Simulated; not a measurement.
# SrAl2S4 (Cccm):H_i (+1), local modes and isotope shifts

Which modes are local to H_i in SrAl2S4 (Cccm), and how do they shift with mass?

Main program and level: unnamed code; plane-wave PAW DFT, PBEsol; finite-displacement force constants among the atoms nearest to a defect, the others at rest.

### Step 1. Starting point

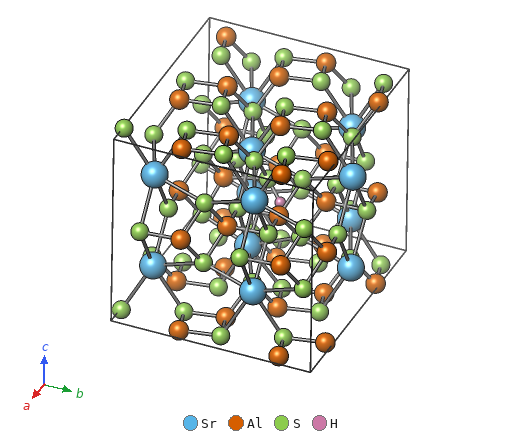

Start, viewed slightly off an axis; strontium blue, aluminium orange, sulfur green, hydrogen pink. Some periodic images of atoms are drawn too.

The cell holds 85 atoms: 12 Sr, 24 Al, 48 S and 1 H. Cell: a = 15.733 Å, b = 11.937 Å, c = 10.415 Å, α = 90.0°, β = 90.0°, γ = 78.5°. It derives from SrAl2S4 (space group Cccm). Nearest the centre at fractional (0.477, 0.525, 1.000): H85 at 1.43 Å, S40 at 1.45 Å, S45 at 1.98 Å, Al22 at 2.70 Å, Sr4 at 2.76 Å, Sr10 at 2.82 Å, Al15 at 2.89 Å, S82 at 3.09 Å. The cell carries charge +1.

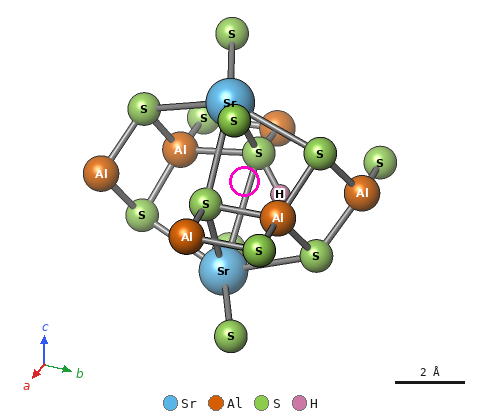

The atoms within 5 Å of the centre. A ring marks the centre wherever it is empty.

The cell's shortest repeat is 10.4 Å.

### Step 2. Vibrational modes, charge +1

Forces under small displacements give the force constants. A mode that lives on the defect needs only the atoms around it, at up to six displacements each.

The 5 atoms nearest to the defect's light atom are displaced in turn, the others stay at rest.

Input file phon.qp1/input.yaml:

```yaml
crystal:
  lattice:
    - [11.83417126, 10.36681709, 0.0]
    - [-5.91708563, 10.36681709, 0.0]
    - [0.0, 0.0, 10.41477452]
  atoms:
    - { symbol: Sr, position: [0.16541913775, 0.33207737894, 0.25449183552] }
    - { symbol: Sr, position: [0.16577781449, 0.83479874228, 0.25190850347] }
[... 1 atom line left out ...]
    - { symbol: Sr, position: [0.50950329022, 0.49681487454, 0.25936314199] }
[... 3 atom lines left out ...]
    - { symbol: Sr, position: [0.16638439312, 0.83551590515, 0.75038064304] }
[... 1 atom line left out ...]
    - { symbol: Sr, position: [0.51545172275, 0.48785396869, 0.73750856405] }
[... 4 atom lines left out ...]
    - { symbol: Al, position: [0.41432546746, 0.31364065016, -0.00287533376] }
    - { symbol: Al, position: [0.41264173047, 0.82690000985, 0.00629306214] }
    - { symbol: Al, position: [0.74643445432, 0.49081842777, -0.00033328661] }
[... 2 atom lines left out ...]
    - { symbol: Al, position: [0.2432681797, 0.50584868855, 0.00333809812] }
    - { symbol: Al, position: [0.58904276829, 0.17281681166, -0.0002107356] }
    - { symbol: Al, position: [0.5863964053, 0.67230587524, 0.00105440634] }
[... 4 atom lines left out ...]
    - { symbol: Al, position: [0.41381923199, 0.32486019387, 0.49991730338] }
[... 6 atom lines left out ...]
    - { symbol: Al, position: [0.5905222695, 0.67519804893, 0.50008338549] }
[... 4 atom lines left out ...]
    - { symbol: S, position: [0.39452624145, 0.02153542376, 0.0007124947] }
    - { symbol: S, position: [0.38708940739, 0.52202298385, 0.02710465661] }
    - { symbol: S, position: [0.72844464958, 0.18672934486, -9.784529e-05] }
    - { symbol: S, position: [0.72615029928, 0.68657418487, -0.0016276904] }
    - { symbol: S, position: [0.27305070602, 0.31191224294, 0.00125656485] }
    - { symbol: S, position: [0.27269388184, 0.81160912656, 0.00355876901] }
    - { symbol: S, position: [0.60463605149, 0.47657084586, 0.00076912656] }
[... 5 atom lines left out ...]
    - { symbol: S, position: [0.55270610142, 0.36033133721, 0.49714105713] }
[... 6 atom lines left out ...]
    - { symbol: S, position: [0.45488005567, 0.63161570901, 0.50138204729] }
[... 4 atom lines left out ...]
    - { symbol: S, position: [0.33572473394, 0.41752839256, 0.33496002161] }
    - { symbol: S, position: [0.33472422447, 0.91479923693, 0.33564573414] }
[... 1 atom line left out ...]
    - { symbol: S, position: [0.66958666095, 0.58404630337, 0.33551229073] }
[... 1 atom line left out ...]
    - { symbol: S, position: [0.161405206, 0.58249367118, 0.16779828437] }
    - { symbol: S, position: [0.50057033544, 0.25025804411, 0.16341526289] }
    - { symbol: S, position: [0.50160931493, 0.74923899237, 0.16735817867] }
    - { symbol: S, position: [0.8332881034, 0.41624859904, 0.16456696158] }
[... 3 atom lines left out ...]
    - { symbol: S, position: [0.33751685334, 0.41878184308, 0.66629048117] }
    - { symbol: S, position: [0.33449153144, 0.91482633652, 0.66571643129] }
[... 1 atom line left out ...]
    - { symbol: S, position: [0.66988755294, 0.58401240518, 0.66461154946] }
[... 1 atom line left out ...]
    - { symbol: S, position: [0.16631540613, 0.58414802829, 0.83556121179] }
    - { symbol: S, position: [0.50162352603, 0.24960120287, 0.83334159107] }
    - { symbol: S, position: [0.49232393071, 0.73850103689, 0.83956892225] }
    - { symbol: S, position: [0.8333165701, 0.4155804769, 0.83514775865] }
[... 1 atom line left out ...]
    - { symbol: H, position: [0.40608479973, 0.59368665607, -0.06810486777] }
  host:
    repeats: [1, 1, 1]
    atoms:
      - { symbol: Sr, position: [0.16666667, 0.33333333, 0.25] }
      - { symbol: Sr, position: [0.16666667, 0.83333333, 0.25] }
      # ... 82 more atoms of the perfect host
total_charge: 1
basis:
  ecutwfc: 420
  xc_grid: 2
hamiltonian:
  xc: pbesol
kpoints:
  mp_grid: { grid: [1, 1, 1] }
scf:
  occupations: { method: fermi_dirac, width: 0.01 }
  max_iter: 60
output: {}
checkpoint:
  read: "../qp1.relax_smeared.run"
  write: "../phon.qp1.run"
  compress: false
  write_wavefunctions: false
  write_every: 100000
phonons:
  supercell: [1, 1, 1]
  displaced_sites: [9, 15, 39, 81, 84]
```

Started as:

```bash
dft run input.yaml --threads 4 --pin off --max-ram 7536MiB --backend cpu --events-out ev --progress --plain --runs-dir out
```

Numbers of over 12 decimals in the logs are rounded to 6 here.

Log:

```text
[... repeated set-up lines and file paths are left out, and long positions are rounded to six places ...]
Engine: dft, x86_64-unknown-linux-gnu
Pseudopotentials: kind: paw
Pseudopotential: Sr, paw, valence charge 10, recommended cutoff 420 eV (normal), Sr.paw
Pseudopotential: Al, paw, valence charge 3, recommended cutoff 420 eV (normal), Al.paw
Pseudopotential: S, paw, valence charge 6, recommended cutoff 420 eV (normal), S.paw
Pseudopotential: H, paw, valence charge 1, recommended cutoff 420 eV (normal), H.paw
Functional definition: PBEsol
  exchange = pbesol_x
  correlation = pbesol_c
Crystal: 85 atoms, lattice volume = 1916.569 Å³
Basis set: ecut = 420 eV, 37457 PW (Γ), exchange–correlation on 216×160×144 points (8 copies of the dense FFT grid, shifted against one another)
Bands: 325, of which v1, the nominal top of the filled ones, is band 240 counted from 1 (239 counted from 0)
Symmetry: 1 space group operations
k-points: 1
Non-local potential: Sr, projectors of the file, l = 0: 3, l = 1: 2, l = 2: 2
Non-local potential: Al, projectors of the file, l = 0: 2, l = 1: 2, l = 2: 1
Non-local potential: S, projectors of the file, l = 0: 2, l = 1: 2, l = 2: 2
Non-local potential: H, projectors of the file, l = 0: 2, l = 1: 1
PAW form: soft (Blöchl's): semilocal exchange-correlation on the pseudo side does not see the compensation charge
PAW frozen core: Sr, regenerated for the run's functional, and the local potential with it (the file was generated under x = pbe(κ = 0.804, μ = 0.219515), c = pbe(β = 0.066725))
PAW frozen core: Al, regenerated for the run's functional, and the local potential with it (the file was generated under x = pbe(κ = 0.804, μ = 0.219515), c = pbe(β = 0.066725))
PAW frozen core: S, regenerated for the run's functional, and the local potential with it (the file was generated under x = pbe(κ = 0.804, μ = 0.219515), c = pbe(β = 0.066725))
PAW one-centre angular grid: Sr, 110 points (default); XC on 64 Gauss nodes
PAW one-centre angular grid: Al, 110 points (default); XC on 64 Gauss nodes
PAW one-centre angular grid: S, 110 points (default); XC on 64 Gauss nodes
PAW one-centre angular grid: H, 110 points (default); XC on 64 Gauss nodes
Initial density: read from a saved state, or passed on in memory by an earlier SCF of this step, an earlier step, the calling program or the single point that the run made first
Initial wavefunctions: those read from a saved state, or passed on in memory by an earlier step or the calling program
Functional: x = pbesol(κ = 0.804, μ = 0.123457), c = pbesol(β = 0.046)
iter 1 solved again at ethr=9.24e-12 eV; its pass at ethr=3.10e-3 eV (dr2=4.44e-8 eV) is discarded
SCF iter   1: F=—  HF=-97114.205320 eV  |F-HF|=—  |Δ(HF+E_count)|=         —  Δρ=1.23e-6  dr2=4.41e-8  ethr=9.24e-12  ⟨swp⟩=2.0  Hψ=904  notcnv=0
preconditioner: auto → Resta (q_TF=auto, 2.166 Å⁻¹)  ε∞=3.5  [insulator: Δε(μ)=3.426 eV  Ē_g=11.374 eV  σ=0.010 eV  W_gap=1.00  n_scr=328 (ndim 8)  ℏωp=18.1 eV  f_vac=0.036  D(μ)=0.00/eV (n_scr^D=0)  ε∞_Penn≈3.5]
SCF iter   2: F=—  HF=-97114.205320 eV  |F-HF|=—  |Δ(HF+E_count)|=   1.04e-8  Δρ=7.12e-7  dr2=1.43e-8  ethr=9.19e-12  ⟨swp⟩=2.0  Hψ=469  notcnv=0
SCF iter   3: F=—  HF=-97114.205320 eV  |F-HF|=—  |Δ(HF+E_count)|=   1.26e-8  Δρ=2.14e-7  dr2=2.16e-9  ethr=2.98e-12  ⟨swp⟩=2.0  Hψ=502  notcnv=0
SCF iter   4: F=—  HF=-97114.205320 eV  |F-HF|=—  |Δ(HF+E_count)|=   2.17e-9  Δρ=5.07e-8  dr2=8.57e-11  ethr=1.00e-12  ⟨swp⟩=2.0  Hψ=457  notcnv=0
SCF iter   5: F=-97114.205320 eV  HF=-97114.205320 eV  |F-HF|=4.37e-11  |Δ(HF+E_count)|=  2.18e-10  Δρ=1.90e-8  dr2=1.48e-11  ethr=1.00e-12  ⟨swp⟩=4.0  Hψ=1037  notcnv=0
SCF 1 converged in 5 iterations: F = -97114.205320 eV  dr2 = 1.48e-11
[...]
SCF 2 converged in 8 iterations: F = -97114.205303 eV  dr2 = 1.55e-12
[...]
SCF 3 converged in 8 iterations: F = -97114.205286 eV  dr2 = 4.14e-12
[...]
SCF 7 converged in 8 iterations: F = -97114.205269 eV  dr2 = 4.73e-12
[...]
SCF 8 converged in 8 iterations: F = -97114.205302 eV  dr2 = 1.34e-12
[...]
SCF 9 converged in 8 iterations: F = -97114.205327 eV  dr2 = 5.06e-12
[...]
SCF 10 converged in 8 iterations: F = -97114.205298 eV  dr2 = 1.32e-12
[...]
SCF 11 converged in 8 iterations: F = -97114.205289 eV  dr2 = 4.13e-12
[...]
SCF 12 converged in 8 iterations: F = -97114.205295 eV  dr2 = 1.43e-12
[...]
SCF 13 converged in 8 iterations: F = -97114.205274 eV  dr2 = 3.99e-12
[...]
SCF 14 converged in 8 iterations: F = -97114.205265 eV  dr2 = 1.77e-12
[...]
SCF 27 converged in 8 iterations: F = -97114.205306 eV  dr2 = 2.58e-12
[...]
SCF 28 converged in 8 iterations: F = -97114.205316 eV  dr2 = 1.82e-12
[...]
SCF 29 converged in 8 iterations: F = -97114.205295 eV  dr2 = 4.26e-12
[...]
SCF 30 converged in 8 iterations: F = -97114.205294 eV  dr2 = 1.35e-12
[...]
SCF 31 converged in 8 iterations: F = -97114.205314 eV  dr2 = 5.17e-12
SCF converged after 5 iterations
Free energy (F): -97114.205320 eV
Harris-Foulkes:  -97114.205320 eV  (|F-HF|=4.37e-11)
Internal energy: -97114.205320 eV  (E = F + TS)
E sigma→0 (E₀):  -97114.205320 eV
Fermi energy:    6.185854 eV
--- Per-component energies (eV) ---
  E_band       = -1472.796191
  E_kinetic    = 8682.680310
  E_local      = -15419.760509  (includes V_loc(G=0)·N_el)
  E_nonlocal   = 4052.500842
  E_hartree    = 4458.317239
  E_xc         = -7653.610666
  E_vxc        = -6876.393462  (∫ρ·V_xc dr)
  E_paw        = -70691.210186  (= ΣΔE_a)
  E_vpaw       = -828.456731  (= ΣTr[D̂ρ^β])
  E_aug_tail   = -0.001097  (compensation charges beyond the density's cutoff)
  E_ewald      = -20548.166327
  E_core_change = 5.045072  (= ΣΔE_core)
  E_smearing   = -0.000000  (= −TS)
  E_closure    = -0.000000  (closes the sum)
  E_deformation_potential = 12.304358  (in the stress; not in F)
  Σ components = -97114.205320   (vs F -97114.205320, Δ=0.00e0)
--- Forces (eV/Å), atoms counted from 1 ---
  atom   1  Sr     0.00028806    -0.00219581     0.00235781
  atom   2  Sr     0.00000984    -0.00008683     0.00174357
  [... 1 atom left out ...]
  atom   4  Sr    -0.00081559    -0.00031777    -0.00295052
  [... 5 atoms left out ...]
  atom  10  Sr     0.00239595     0.00424962    -0.00401552
  [... 4 atoms left out ...]
  atom  15  Al     0.00607942    -0.00458607     0.00324367
  atom  16  Al    -0.00112522    -0.00131615    -0.00295042
  [... 5 atoms left out ...]
  atom  22  Al    -0.00084777     0.00166893     0.00459741
  [... 17 atoms left out ...]
  atom  40  S      0.00342619     0.00644868     0.00251212
  [... 4 atoms left out ...]
  atom  45  S     -0.00087095    -0.00169545    -0.00104407
  [... 24 atoms left out ...]
  atom  70  S     -0.00220913    -0.00424699    -0.00455421
  [... 11 atoms left out ...]
  atom  82  S      0.00074346    -0.00062496    -0.00436453
  [... 2 atoms left out ...]
  atom  85  H     -0.00489623     0.00190359     0.00419567
  max |Σ_I F_I| component: 8.27e-6 eV/Å
--- Band table (eV) ---
  k-point 0: bands = ["-29.2304", "-29.1001", "-29.0901", "-29.0323", [... 317 left out ...] "10.7689", "10.7871", "10.8268", "10.8495"]
--- Phonons: 30 displaced members + reference (amplitude 0.0025 Å, Σ member SCF iterations 245) ---
  symmetry images taken by strict's conditions (phonons.symmetry_images: auto; settled by no image being taken that strict refuses)
  force constants formed among 5 of 85 sites (Sr 9, Al 15, S 39, S 81, H 84); the other 80 at rest. The modes move the named sites alone.
  the frequencies, the zero-point energy and the sums are of the block with the acoustic sum rule laid on its rows. Row sums over every site: 1.9e-4 eV/Å² at the most
  transpose residual: 5.7e-5 eV/Å²
  largest component of a force at the reference: 6.4e-3 eV/Å on a named site, 6.1e-3 eV/Å on a site at rest
  frequencies among the named sites at Γ of the cell (cm⁻¹): 87.09 113.78 126.15 138.23 151.90 202.44 209.14 287.50 287.82 332.95 384.38 432.12 499.66 652.47 2306.07
  unstable modes among the named sites: 0
  frequencies as built, with no sum rule (cm⁻¹): 87.09 113.78 126.15 138.23 151.90 202.44 209.13 287.50 287.82 332.95 384.38 432.13 499.65 652.47 2306.07
  zero-point energy: 0.385076 eV/cell   skipped modes (ω ≤ 0): 0
  not written: the harmonic force-constant file, the file of eigenvectors (these modes' are written with the force constants), the density of states and the dispersion, which are of every site
```

Elapsed: 3.1 min, on 4 threads of Intel Xeon 6975P-C (Granite Rapids), shared host; peak memory 2.2 GiB.

Frequencies (cm⁻¹): 87, 114, 126, 138, 152, 202, 209, 288, 288, 333, 384, 432, 500, 652, 2306.

The highest modes, neighbours within 0.3 cm⁻¹ together, with the atoms that hold the largest share of the mass-weighted motion:

```csv
mode (cm⁻¹),modes,mostly on,share
2306,1,H85,0.97
652,1,H85,0.97
500,1,H85,0.93
432,1,Al16,0.72
384,1,Al16,0.75
333,1,Al16,0.97
288,1,S82,0.86
288,1,S40,0.93
209,1,S40,0.90
202,1,S82,0.58
152,1,S40,0.95
138,1,S82,0.80
```

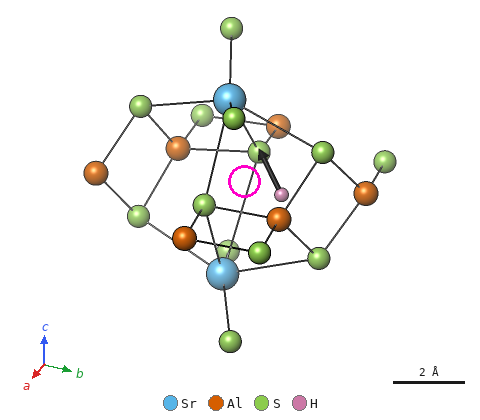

Displacements in the mode at 2306 cm⁻¹; arrows are exaggerated. A ring marks the centre wherever it is empty.

The same force constants with one atom's mass changed (harmonic; one of equivalent atoms and modes; a selection: the three modes with most weight on each atom were tried, and rows pass where the shift fits the atom's share). 0.113 u is the muon, whose zero-point motion makes the harmonic value poor.

```csv
atom,mass (u),new mass (u),mode (cm⁻¹),with the new mass (cm⁻¹),old over new
H85,1.008,0.113,2306,6776,0.340
H85,1.008,0.113,652,1926,0.339
H85,1.008,0.113,500,1461,0.342
H85,1.008,2.014,2306,1658,1.391
H85,1.008,2.014,652,469,1.392
H85,1.008,2.014,500,364,1.374
H85,1.008,3.016,2306,1376,1.676
H85,1.008,3.016,652,391,1.670
H85,1.008,3.016,500,312,1.604
S82,32.060,33.968,288,280,1.026
S40,32.060,33.968,288,280,1.028
S40,32.060,33.968,209,204,1.023
S82,32.060,33.968,202,199,1.017
S40,32.060,33.968,152,148,1.028
S82,32.060,33.968,138,135,1.023
```

### Step 3. Summary of results

| Item | Value |
| --- | --- |
| atoms displaced | 5 |
| highest modes | 2306, 652, 500, 432 cm⁻¹ |
| highest mode lies on | H85, share 0.97 |

What this shows: The highest mode among the displaced atoms lies at 2306 cm⁻¹, with a share of 0.97 on H85. More than 3 % above the host's highest zone-centre mode (512 cm⁻¹, from a linear-response run of the host's unit cell, which may be at another functional or a lower cutoff, so it is good to some per cent) lie 2306 cm⁻¹ (H85), 652 cm⁻¹ (H85). A mode above the host's spectrum can't spread into the crystal, and holding atoms can only lower the highest mode, so that one is local unless the host has higher modes off the zone centre. In the relaxed cell the nearest neighbours of H85 are S40 at 1.38 Å, S82 at 2.59 Å and Sr10 at 2.79 Å. Deuterium moves the 2306 cm⁻¹ mode to 1658 cm⁻¹, a ratio of 1.391 against √2 = 1.414 for a hydrogen on a fixed wall. These values are harmonic: anharmonicity lowers a free stretch of hydrogen by some per cent, and for hydrogen in a short hydrogen bond or a bridge it is much larger. Limits: harmonic modes at zero temperature, the far atoms held, one cell of 85 atoms sampled at the zone centre, and PBEsol's own bond lengths, which move frequencies by a few per cent.

[Logs are printed without paths, hosts, clocks, repeated set-up lines and the standing remarks that a program may print on its own settings, such as how far it seeks lower states.]

[Hosts, paths, dates, database ids (printed as entryN), source tags and the programs' standing remarks are cut or masked in the printed files.]

[For some hosts the program warned that the k-mesh of the response run may be too coarse for force constants and the static dielectric constant; such warnings are not shown here.]
